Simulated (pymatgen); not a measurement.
# The Debye–Waller factor in a powder pattern: MnPbO₃

MnPbO₃ in the cubic space group Pm3̄m; a = 3.915 Å (computed by DFT). The lines were computed for X-rays of 0.5 Å by kinematic theory, once with the atoms at rest and then with B factors that average 1.18 Å², 2.35 Å² and 4.71 Å². Each pattern is scaled to its strongest line; the right panel compares each line with its height for atoms at rest, relative to the line at the lowest angle.

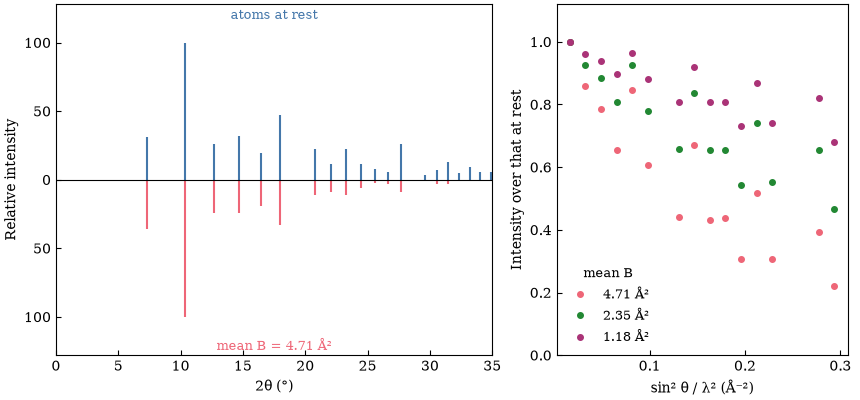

Thermal motion leaves every line where it is and weakens it by exp(−2B sin² θ/λ²), the more the higher the angle. (411) at 31.44°, the line at the highest angle that all runs share, keeps 22 % of its intensity when B averages 4.71 Å², measured against (100) at 7.32°. The formula with that mean B gives 7 %. The difference comes from the atoms' unlike B factors, which weigh differently in each line. The structure is taken as given: this run doesn't tell whether it is the form that the compound takes at room conditions.

Run times and hardware (pymatgen, X-ray powder pattern, MnPbO3): 4 runs, 2.3 to 2.5 s each, on 1 thread of Arm Neoverse N1, shared host.
